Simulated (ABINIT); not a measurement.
# A GW chain in ABINIT: HgS (P3_221)

Aim: the G0W0 gap of HgS (P3_221) on PBE, step by step.

Program: ABINIT 10.8.3. Level of theory: PBE and many-body steps on it, plane waves. Results are calculated unless marked as measured.

## 1. Starting point

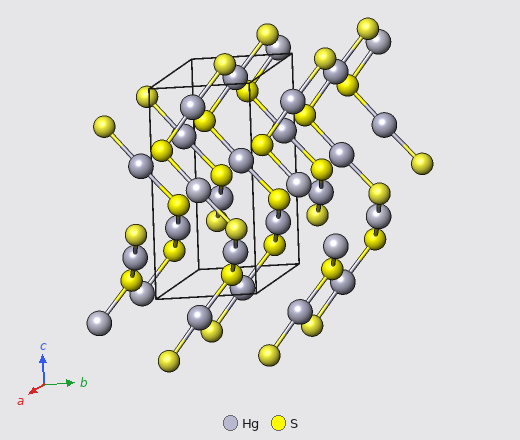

The starting structure, seen slightly off an axis (mercury light grey, sulfur yellow). 2×2×1 cells are drawn. Some periodic images of atoms are drawn too.

Structure file:

```cif
data_structure
_symmetry_space_group_name_H-M 'P 1'
_symmetry_Int_Tables_number 1
_cell_length_a 4.4307
_cell_length_b 4.4307
_cell_length_c 9.7456
_cell_angle_alpha 90.000
_cell_angle_beta 90.000
_cell_angle_gamma 120.000
_cell_volume 165.69
loop_
_atom_site_label
_atom_site_type_symbol
_atom_site_fract_x
_atom_site_fract_y
_atom_site_fract_z
_atom_site_occupancy
Hg1 Hg 0.24155 0.00000 0.66667 1
Hg2 Hg 0.75845 0.75845 0.00000 1
Hg3 Hg 0.00000 0.24155 0.33333 1
S4 S 0.54349 0.00000 0.16667 1
S5 S 0.45651 0.45651 0.50000 1
S6 S 0.00000 0.54349 0.83333 1
```

The cell and positions are those that the Materials Project relaxed with its own functionals (PBE, PBE+U or r2SCAN), kept fixed. Spin-orbit coupling is left out unless a step names it.

## 2. Ground state

This step: ABINIT 10.8.3; DFT, PBE, plane waves, norm-conserving pseudopotentials.

The ground-state density comes first.

The input, run.abi:

```
acell 3*1.0 Angstrom
rprim 
  4.430708136521 0.000000000020 0.000000000000
  -2.215354068278 3.837105802972 0.000000000000
  0.000000000000 0.000000000000 9.745591000000
ntypat 2
znucl 80 16
natom 6
typat 1 1 1 2 2 2
xred 
  0.241550000000 0.000000000000 0.666666666667
  0.758450000000 0.758450000000 -0.000000000000
  0.000000000000 0.241550000000 0.333333333333
  0.543488000000 0.000000000000 0.166666666667
  0.456512000000 0.456512000000 0.500000000000
  0.000000000000 0.543488000000 0.833333333333
pp_dirpath "pseudos"
pseudos "Hg.upf, S.upf"
ecut 29
ngkpt 3 3 2
nshiftk 1
shiftk 0 0 0
kptopt 1
chksymbreak 0
nband 46
occopt 1
tolvrs 1e-08
nstep 60
prtwf 0
optforces 0
optstress 0
indata_prefix "in"
outdata_prefix "out"
tmpdata_prefix "tmp"
```

Run with:

```bash
> OMP_NUM_THREADS=1 mpirun -n 4 abinit run.abi > log
```

Numbers of over 12 decimals in the logs are rounded to 6 here.

Log:

```text
.Version 10.8.3 of ABINIT. v10.8.2 released Aug 2026.

 Symmetries : space group P3_2 2 1 (#154); Bravais hP (primitive hexag.)
================================================================================
 Values of the parameters that define the memory need of the present run
     intxc =       0    ionmov =       0      iscf =       7    lmnmax =       7
     lnmax =       7     mgfft =      90  mpssoang =       4    mqgrid =    4465
     natom =       6  nloc_mem =       1    nspden =       1   nspinor =       1
    nsppol =       1      nsym =       6    n1xccc =    2501    ntypat =       2
    occopt =       1   xclevel =       2
-    mband =          46        mffmem =           1         mkmem =           2
       mpw =        8400          nfft =      182250          nkpt =           6
================================================================================
  Rough estimation (10% accuracy) of disk space for files :
================================================================================

--------------------------------------------------------------------------------
------------- Echo of variables that govern the present computation ------------
--------------------------------------------------------------------------------
 -outvars: echo values of preprocessed input variables --------
            acell      1.8897261259E+00  1.8897261259E+00  1.8897261259E+00 Bohr

      chksymbreak           0
             ecut      2.90000000E+01 Hartree
-          fftalg         312

              ixc     -101130
              kpt      0.00000000E+00  0.00000000E+00  0.00000000E+00
                       3.33333333E-01  0.00000000E+00  0.00000000E+00
                       3.33333333E-01  3.33333333E-01  0.00000000E+00
                       0.00000000E+00  0.00000000E+00  5.00000000E-01
                       3.33333333E-01  0.00000000E+00  5.00000000E-01
                       3.33333333E-01  3.33333333E-01  5.00000000E-01
         kptrlatt        3    0    0      0    3    0      0    0    2
          kptrlen      2.51184748E+01
P           mkmem           2
            natom           6
            nband          46
            ngfft          45      45      90
             nkpt           6
            nstep          60
             nsym           6
           ntypat           2
              occ      2.000000  2.000000  2.000000  2.000000  2.000000  2.000000
                       2.000000  2.000000  2.000000  2.000000  2.000000  2.000000
                       2.000000  2.000000  2.000000  2.000000  2.000000  2.000000
                       2.000000  2.000000  2.000000  2.000000  2.000000  2.000000
                       2.000000  2.000000  2.000000  2.000000  2.000000  2.000000
                       2.000000  2.000000  2.000000  2.000000  2.000000  2.000000
                       2.000000  2.000000  2.000000  0.000000  0.000000  0.000000
                       0.000000  0.000000  0.000000  0.000000
        optforces           0
        optstress           0
            prtwf           0
            rprim      4.4307081365E+00  2.0000000000E-11  0.0000000000E+00
                      -2.2153540683E+00  3.8371058030E+00  0.0000000000E+00
                       0.0000000000E+00  0.0000000000E+00  9.7455910000E+00
          spgroup         154

           tolvrs      1.00000000E-08

             xred      2.4155000000E-01 -1.8503717077E-17  6.6666666667E-01
                       7.5845000000E-01  7.5845000000E-01  0.0000000000E+00
                      -4.0906729124E-17  2.4155000000E-01  3.3333333333E-01
                       5.4348800000E-01 -1.8503717077E-17  1.6666666667E-01
[...]
znucl       80.00000   16.00000

================================================================================

 chkinp: Checking input parameters for consistency.

================================================================================
== DATASET  1 ==================================================================
-   mpi_nproc: 4, omp_nthreads: 1 (-1 if OMP is not activated)

--- !DatasetInfo
iteration_state: {dtset: 1, }
dimensions: {natom: 6, nkpt: 6, mband: 46, nsppol: 1, nspinor: 1, nspden: 1, mpw: 8400, }
cutoff_energies: {ecut:  29.0, pawecutdg:  -1.0, }
electrons: {nelect:   7.80000000E+01, charge:   0.00000000E+00, occopt:   1.00000000E+00, tsmear:   1.00000000E-02, }

 Real(R)+Recip(G) space primitive vectors, cartesian coordinates (Bohr,Bohr^-1):
 R(1)=  8.3728249  0.0000000  0.0000000  G(1)=  0.1194340  0.0689553  0.0000000
 R(2)= -4.1864125  7.2510791  0.0000000  G(2)=  0.0000000  0.1379105  0.0000000
 R(3)=  0.0000000  0.0000000 18.4164979  G(3)=  0.0000000  0.0000000  0.0542991
 Unit cell volume ucvol=  1.1181027E+03 bohr^3
 Angles (23,13,12)=  9.00000000E+01  9.00000000E+01  1.20000000E+02 degrees

 getcut: wavevector=  0.0000  0.0000  0.0000  ngfft=  45  45  90
         ecut(hartree)=     29.000   => boxcut(ratio)=   2.01591

--- Pseudopotential description ------------------------------------------------
- Hg Generated using ONCVPSP code by D. R. Hamann
- 80.00000  20.00000  171031                  znucl, zion, pspdat
12 -101130 3 -1 1262                          pspcod,pspxc,lmax,lloc,mmax
     nproj     2     2     2     1
  pspatm : epsatm=   30.47472117
         --- l  ekb(1:nproj) -->
[...]
3    0.937191
 pspatm: atomic psp has been read  and splines computed

- S Generated using ONCVPSP code by D. R. Hamann
- 16.00000   6.00000  171031                  znucl, zion, pspdat
12 -101130 2 -1 1146                          pspcod,pspxc,lmax,lloc,mmax
     nproj     2     2     2     0
  pspatm : epsatm=    9.01821529
         --- l  ekb(1:nproj) -->
[...]
pspatm: atomic psp has been read  and splines computed

   9.24134713E+03                                ecore*ucvol(ha*bohr**3)
--------------------------------------------------------------------------------

_setup2: Arith. and geom. avg. npw (full set) are    8337.944    8337.909

================================================================================

--- !BeginCycle
iteration_state: {dtset: 1, }
solver: {iscf: 7, nstep: 60, nline: 4, wfoptalg: 0, }
tolerances: {tolvrs: 1.00E-08, }

     iter   Etot(hartree)      deltaE(h)  residm     vres2
 ETOT  1  -531.64684005604    -5.316E+02 1.230E-01 1.479E+03
 ETOT  2  -532.79740045519    -1.151E+00 1.733E-02 1.008E+03
 ETOT  3  -532.99721888273    -1.998E-01 8.032E-03 1.945E+01
 ETOT  4  -533.00019795229    -2.979E-03 9.369E-04 3.019E+00
 ETOT  5  -533.00070145839    -5.035E-04 7.487E-04 1.527E-01
 ETOT  6  -533.00073575441    -3.430E-05 9.952E-05 2.547E-03
 ETOT  7  -533.00073584677    -9.236E-08 6.948E-05 4.302E-04
 ETOT  8  -533.00073590940    -6.263E-08 1.337E-05 1.368E-05
 ETOT  9  -533.00073591158    -2.176E-09 1.072E-05 2.370E-07
 ETOT 10  -533.00073591163    -5.571E-11 6.136E-06 1.691E-08
 ETOT 11  -533.00073591163     2.842E-12 9.731E-06 9.692E-10

 At SCF step   11       vres2   =  9.69E-10 < tolvrs=  1.00E-08 =>converged.

--- !ResultsGS
iteration_state: {dtset: 1, }
comment   : Summary of ground state results
lattice_vectors:
- [  8.3728249,   0.0000000,   0.0000000, ]
- [ -4.1864125,   7.2510791,   0.0000000, ]
- [  0.0000000,   0.0000000,  18.4164979, ]
lattice_lengths: [   8.37282,    8.37282,   18.41650, ]
lattice_angles: [ 90.000,  90.000, 120.000, ] # degrees, (23, 13, 12)
lattice_volume:   1.1181027E+03
convergence: {deltae:  2.842E-12, res2:  9.692E-10, residm:  9.731E-06, diffor:  0.000E+00, }
etotal    :  -5.33000736E+02
entropy   :   0.00000000E+00
fermie    :   1.33380578E-01
cartesian_stress_tensor: null
pressure_GPa: null
xred      :
- [  2.4155E-01,  -1.8504E-17,   6.6667E-01, Hg]
- [  7.5845E-01,   7.5845E-01,   0.0000E+00, Hg]
- [ -4.0907E-17,   2.4155E-01,   3.3333E-01, Hg]
- [  5.4349E-01,  -1.8504E-17,   1.6667E-01,  S]
- [  4.5651E-01,   4.5651E-01,   5.0000E-01,  S]
- [ -4.0907E-17,   5.4349E-01,   8.3333E-01,  S]
cartesian_forces: null
force_length_stats: {min: null, max: null, mean: null, }

 Integrated electronic density in atomic spheres:
 ------------------------------------------------
 Atom  Sphere_radius  Integrated_density
[...]
================================================================================

 ----iterations are completed or convergence reached----

 Mean square residual over all n,k,spin=   44.667E-09; max=  97.314E-07
 reduced coordinates (array xred) for    6 atoms
[...]
0.758450000000      0.758450000000      0.000000000000
      -0.000000000000      0.241550000000      0.333333333333
       0.543488000000     -0.000000000000      0.166666666667
       0.456512000000      0.456512000000      0.500000000000
      -0.000000000000      0.543488000000      0.833333333333
 rms dE/dt=  0.0000E+00; max dE/dt=  0.0000E+00; dE/dt below (all hartree)
    1       0.000000000000      0.000000000000      0.000000000000
    2       0.000000000000      0.000000000000      0.000000000000
    3       0.000000000000      0.000000000000      0.000000000000
    4       0.000000000000      0.000000000000      0.000000000000
    5       0.000000000000      0.000000000000      0.000000000000
    6       0.000000000000      0.000000000000      0.000000000000

 cartesian coordinates (angstrom) at end:
    1      1.070238     4.83e-12     6.497061
    2      1.680235     2.910253     0.000000
    3     -0.535119     0.926853     3.248530
    4      2.408037     1.087e-11     1.624265
    5      1.011336     1.751685     4.872795
    6     -1.204018     2.085421     8.121326
 length scales=  1.889726125908  1.889726125908  1.889726125908 bohr
              =  1.000000000000  1.000000000000  1.000000000000 angstroms
 prteigrs : about to open file out_EIG
 Fermi (or HOMO) energy (hartree) =   0.13338   Average Vxc (hartree)=  -0.34040
 Eigenvalues (hartree) for nkpt=   6  k points:
 kpt#   1, nband= 46, wtk=  0.05556, kpt=  0.0000  0.0000  0.0000 (reduced coord)
  -4.06236   -4.06236   -4.06236   -2.16758   -2.16758   -2.16754   -2.16131   -2.16130
  -2.16130   -2.16087   -2.16087   -2.16085   -0.33025   -0.29927   -0.29927   -0.11756
  -0.11756   -0.09979   -0.09798   -0.09798   -0.09010   -0.08510   -0.08214   -0.08214
  -0.07492   -0.07492   -0.07365   -0.07365   -0.07070   -0.07037    0.00040    0.00040
   0.07221    0.07577    0.08867    0.08867    0.12972    0.13294    0.13294    0.19519
   0.25973    0.25973    0.30483    0.30483    0.33694    0.37306
 prteigrs : prtvol=0 or 1, do not print more k-points.

--- !EnergyTerms
iteration_state     : {dtset: 1, }
comment             : Components of total free energy in Hartree
kinetic             :  1.54166549787644E+02
hartree             :  1.63515792378123E+02
xc                  : -9.22050825864934E+01
Ewald energy        : -2.88702031799302E+02
psp_core            :  8.26520412333267E+00
local_psp           : -5.01027696913098E+02
non_local_psp       :  2.29865290981639E+01
total_energy        : -5.33000735911630E+02
total_energy_eV     : -1.45036888942835E+04
band_energy         : -6.65578833064326E+01

== END DATASET(S) ==============================================================
================================================================================

 -outvars: echo values of variables after computation  --------
           etotal     -5.3300073591E+02
            nband          46
             nkpt           6
          spgroup         154
 [... the other variables as echoed above ...]

 Calculation completed.
```

Run time: 50 s. Hardware: 4 MPI ranks of Arm Neoverse V1, shared host; peak memory 0.44 GiB; 3.3 min of CPU time.

This step gave:

```yaml
total_energy: -14503.6889 eV
gap: 1.682 eV
k_of_the_valence_top: 0, 0, 0.5
k_of_the_conduction_bottom: 0, 0, 0
least_direct_gap: 1.694 eV
```

The gap is indirect, with the least direct gap 0.012 eV higher.

(Part 1 of 3 ends here.)

[Paths, hosts, dates, memory and timing lines, banners, echoed tables and standing remarks are left out of the program output.]

[Logs are printed without paths, hosts, clocks, repeated set-up lines and the standing remarks that a program may print on its own settings, such as how far it seeks lower states.]

[Runs of the session that timed out or met a known fault of the program may be left out.]

[Hosts, paths, dates, database ids (printed as entryN), source tags and the programs' standing remarks are cut or masked in the printed files.]

[G0W0 gaps are taken among the corrected bands and points alone; a level outside them can change the order at an edge.]

[Where the unnamed code stands beside ABINIT at settings called matched, ABINIT's density can come from a denser mesh and the files from another edition; pairs whose starting gaps differed by over 0.03 eV were left out, so agreement reads better than it is.]
